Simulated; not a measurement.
## Geometry relaxation of CBrClSi

System: CBrClSi.
Method: RKS PBE0-D4/def2-TZVP.

Figures and captions count atoms from 1; the log counts them from 0 in places.

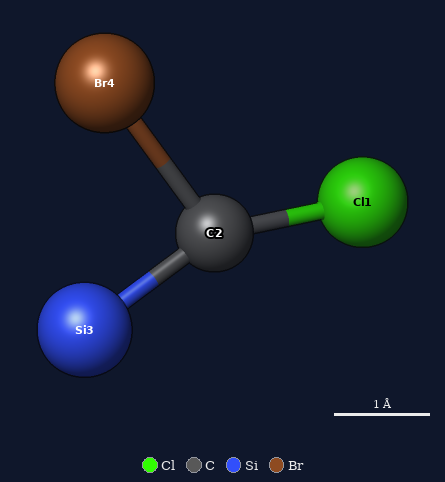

Fig. 1: The structure as given in the input (ball-and-stick view, seen at an oblique angle; atoms are numbered from 1 in the order of the input).

## The input
```yaml
crystal:
  periodic: [false, false, false]
  atoms:
    - {symbol: Cl, position_ang: [2.276881, -0.662125, 1.366020]}
    - {symbol: C, position_ang: [0.747661, -0.362229, 0.718034]}
    - {symbol: Si, position_ang: [-0.454441, 0.564017, -0.148735]}
    - {symbol: Br, position_ang: [-0.728460, -1.787759, 0.980277]}
basis:
  gaussian: {orbitals: def2-TZVP}
hamiltonian: {xc: pbe0, dispersion: d4}
relax: {f_tol: 0.005, max_steps: 200}
```

Command:
```bash
dft run in.yaml --threads 2 --pin off --events-out ev --progress --plain --max-ram 4352MiB
```

## What the program printed
```
Functional definition: PBE0
  name "PBE0"
  cite "Adamo & Barone, J. Chem. Phys. 110, 6158 (1999) doi:10.1063/1.478522"
  cite "Perdew, Burke & Ernzerhof, Phys. Rev. Lett. 77, 3865 (1996) doi:10.1103/PhysRevLett.77.3865"
  parent pbe
  parameter a = 0.25
  parameter kappa = 0.804
  parameter beta = 0.06672455060314922
  exchange = (1 - a)*pbe_x(kappa = kappa, mu = beta*pi^2/3) + a*exact_x
  correlation = pbe_c(beta = beta)
1129 factors; their error is unknown
mean field evaluation 1: about -91460.6334 eV, gradient 4.1e1 eV
mean field evaluation 2: about -91444.7274 eV, gradient 7.9e1 eV
mean field evaluation 4: about -91464.6502 eV, gradient 5.2e0 eV
mean field evaluation 8: about -91465.2303 eV, gradient 4.1e-1 eV
mean field evaluation 16: about -91465.2305 eV, gradient 1.7e-5 eV
mean field -91465.23047655 eV, -3361.2852226532 hartree, gradient 1.7e-5 eV, S^2 0.000000; 0 other end points of the search recorded, 0 dependent functions left out
the calculation of the forces begins
reference -91465.23050107 eV, -3361.2852235543 hartree; 36, 36 occupied and 117, 117 virtual orbitals, 1129 factors
relax step   1: F+E_penalty+E_count = -91465.37061530 eV  Δ(F+E_penalty+E_count) = +0.000e0 eV  max|allowed force component| = 6.746e-1 eV/Å  Δτ_max = 0.0000 Å  (29 SCF iters, accepted)
these checks for a lower state are left out or cut short: starts, cluster_reference, orbital_swaps, neighbouring_geometries, increment
1129 factors; their error is unknown
mean field -91465.25945536 eV, -3361.2862876050 hartree, gradient 1.2e-5 eV, S^2 0.000000; 0 other end points of the search recorded, 0 dependent functions left out
the calculation of the forces begins
reference -91465.25947974 eV, -3361.2862885009 hartree; 36, 36 occupied and 117, 117 virtual orbitals, 1129 factors
relax step   2: F+E_penalty+E_count = -91465.40017800 eV  Δ(F+E_penalty+E_count) = -2.956e-2 eV  max|allowed force component| = 3.071e-1 eV/Å  Δτ_max = 0.0265 Å  (35 SCF iters, accepted)
these checks for a lower state are left out or cut short: starts, cluster_reference, orbital_swaps, neighbouring_geometries, increment
1129 factors; their error is unknown
mean field -91465.26458604 eV, -3361.2864761538 hartree, gradient 1.1e-5 eV, S^2 0.000000; 0 other end points of the search recorded, 0 dependent functions left out
the calculation of the forces begins
reference -91465.26461034 eV, -3361.2864770469 hartree; 36, 36 occupied and 117, 117 virtual orbitals, 1129 factors
relax step   3: F+E_penalty+E_count = -91465.40568581 eV  Δ(F+E_penalty+E_count) = -5.508e-3 eV  max|allowed force component| = 4.825e-2 eV/Å  Δτ_max = 0.0119 Å  (35 SCF iters, accepted)
these checks for a lower state are left out or cut short: starts, cluster_reference, orbital_swaps, neighbouring_geometries, increment
1129 factors; their error is unknown
mean field evaluation 32: about -91464.7576 eV, gradient 5.7e-1 eV
mean field -91465.26462736 eV, -3361.2864776723 hartree, gradient 2.7e-5 eV, S^2 0.000000; 0 other end points of the search recorded, 0 dependent functions left out
the calculation of the forces begins
reference -91465.26465167 eV, -3361.2864785657 hartree; 36, 36 occupied and 117, 117 virtual orbitals, 1129 factors
relax step   4: F+E_penalty+E_count = -91465.40571255 eV  Δ(F+E_penalty+E_count) = -2.674e-5 eV  max|allowed force component| = 2.206e-2 eV/Å  Δτ_max = 0.0039 Å  (35 SCF iters, accepted)
these checks for a lower state are left out or cut short: starts, cluster_reference, orbital_swaps, neighbouring_geometries, increment
1129 factors; their error is unknown
mean field -91465.26465921 eV, -3361.2864788429 hartree, gradient 2.7e-5 eV, S^2 0.000000; 0 other end points of the search recorded, 0 dependent functions left out
the calculation of the forces begins
reference -91465.26468352 eV, -3361.2864797362 hartree; 36, 36 occupied and 117, 117 virtual orbitals, 1129 factors
relax step   5: F+E_penalty+E_count = -91465.40575010 eV  Δ(F+E_penalty+E_count) = -3.755e-5 eV  max|allowed force component| = 2.340e-4 eV/Å  Δτ_max = 0.0019 Å  (35 SCF iters, accepted)
1129 factors; their error is unknown
mean field evaluation 64: about -91465.2647 eV, gradient 1.6e-3 eV
```

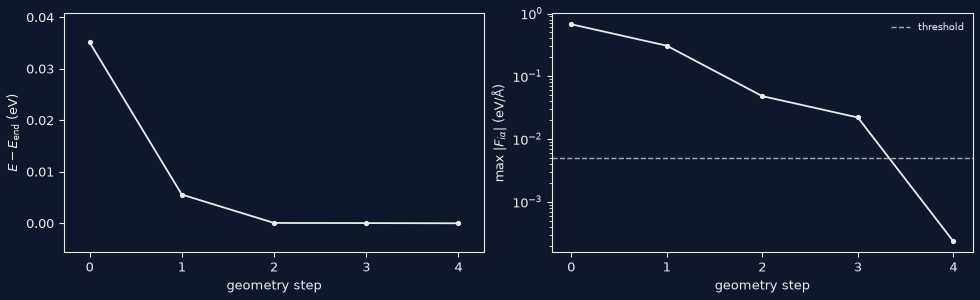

Fig. 2: Progress of the relaxation, step by step (the first geometry is step 0 here and step 1 in the log).

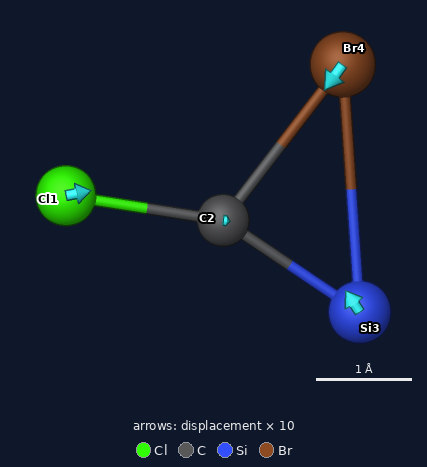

Fig. 3: The starting structure with the displacements as teal arrows, magnified 10 times (ball-and-stick view, seen at a tilt). The two geometries are laid on each other by the best rigid fit. The atom that moves furthest after the best rigid fit is Br4 (0.035 Å). By element the largest moves are Br 0.035 Å, Si 0.028 Å, Cl 0.028 Å, C 0.008 Å. Among the contacts that change: Si3–Br4 2.623 → 2.572 Å, C2–Br4 2.069 → 2.030 Å, C2–Si3 1.748 → 1.714 Å, Cl1–C2 1.688 → 1.670 Å. Over 4 geometry steps the energy falls by 0.035 eV. The largest force component goes from 0.67 to 0.00023 eV/Å. (Atoms are counted from 1 in the order of the input.)

```
mean field -91465.26465921 eV, -3361.2864788429 hartree, gradient 2.7e-5 eV, S^2 0.000000; 1 other end points of the search recorded, 0 dependent functions left out
the calculation of the forces begins
reference -91465.26468352 eV, -3361.2864797362 hartree; 36, 36 occupied and 117, 117 virtual orbitals, 1129 factors
Total energy: -91465.40577441 eV, -3361.2916647307 hartree
Atom 0 at     2.249804    -0.666163     1.359376 Å, force    -0.000129    -0.000172     0.000066 eV/Å
Atom 1 at     0.740133    -0.361023     0.715000 Å, force     0.000234     0.000199    -0.000068 eV/Å
Atom 2 at    -0.443707     0.542318    -0.134052 Å, force    -0.000186    -0.000075    -0.000005 eV/Å
Atom 3 at    -0.704589    -1.763228     0.975271 Å, force     0.000081     0.000048     0.000007 eV/Å
Dipole moment:    -0.036313     0.120141    -0.073892 e Å
```

## Trajectory as extended XYZ (Å, eV, eV/Å), 5 frames, from step=1 to step=5
```
4
Properties=species:S:1:pos:R:3:forces:R:3 step=1 energy=-91465.37062
Cl    2.2769   -0.6621    1.3660   -0.5562   0.0473  -0.2037
C     0.7477   -0.3622    0.7180   -0.4137   0.2207  -0.2475
Si   -0.4544    0.5640   -0.1487    0.6373  -0.6746   0.5545
Br   -0.7285   -1.7878    0.9803    0.3326   0.4067  -0.1033
4
Properties=species:S:1:pos:R:3:forces:R:3 step=2 energy=-91465.40018
Cl    2.2609   -0.6679    1.3639   -0.2598   0.0414  -0.1051
C     0.7433   -0.3604    0.7157   -0.1471   0.1145  -0.1067
Si   -0.4520    0.5490   -0.1402    0.3071  -0.2737   0.2407
Br   -0.7104   -1.7688    0.9763    0.0998   0.1179  -0.0289
4
Properties=species:S:1:pos:R:3:forces:R:3 step=3 energy=-91465.40569
Cl    2.2495   -0.6680    1.3602   -0.0234   0.0160  -0.0159
C     0.7400   -0.3594    0.7140    0.0483  -0.0317   0.0322
Si   -0.4448    0.5419   -0.1342   -0.0157   0.0173  -0.0141
Br   -0.7031   -1.7627    0.9755   -0.0091  -0.0016  -0.0022
4
Properties=species:S:1:pos:R:3:forces:R:3 step=4 energy=-91465.40571
Cl    2.2504   -0.6645    1.3587    0.0063  -0.0123   0.0084
C     0.7399   -0.3627    0.7157   -0.0122   0.0221  -0.0152
Si   -0.4428    0.5421   -0.1336    0.0023  -0.0009   0.0012
Br   -0.7058   -1.7630    0.9748    0.0035  -0.0088   0.0057
4
Properties=species:S:1:pos:R:3:forces:R:3 step=5 energy=-91465.40575
Cl    2.2498   -0.6662    1.3594   -0.0001  -0.0002   0.0001
C     0.7401   -0.3610    0.7150    0.0002   0.0002  -0.0001
Si   -0.4437    0.5423   -0.1341   -0.0002  -0.0001   0.0000
Br   -0.7046   -1.7632    0.9753    0.0001   0.0000   0.0000
```

## Key numbers

```json
{"quantity": "outcome", "value": "converged"}
{"quantity": "total energy", "value": "−91465.4058 eV"}
{"quantity": "mean-field energy", "value": "−91465.2647 eV"}
{"quantity": "dispersion energy", "value": "−0.1411 eV"}
{"quantity": "SCF solution under orbital rotations", "value": "stable"}
{"quantity": "largest force (length of the vector) at the end", "value": "under 0.001 eV/Å"}
{"quantity": "dipole moment", "value": "0.70 D"}
{"quantity": "hardware", "value": "2 threads of Arm Neoverse V2, 23 GiB of memory available, shared host"}
{"quantity": "wall time", "value": "25 s (CPU time 48 s)"}
{"quantity": "peak memory", "value": "0.38 GiB"}
```
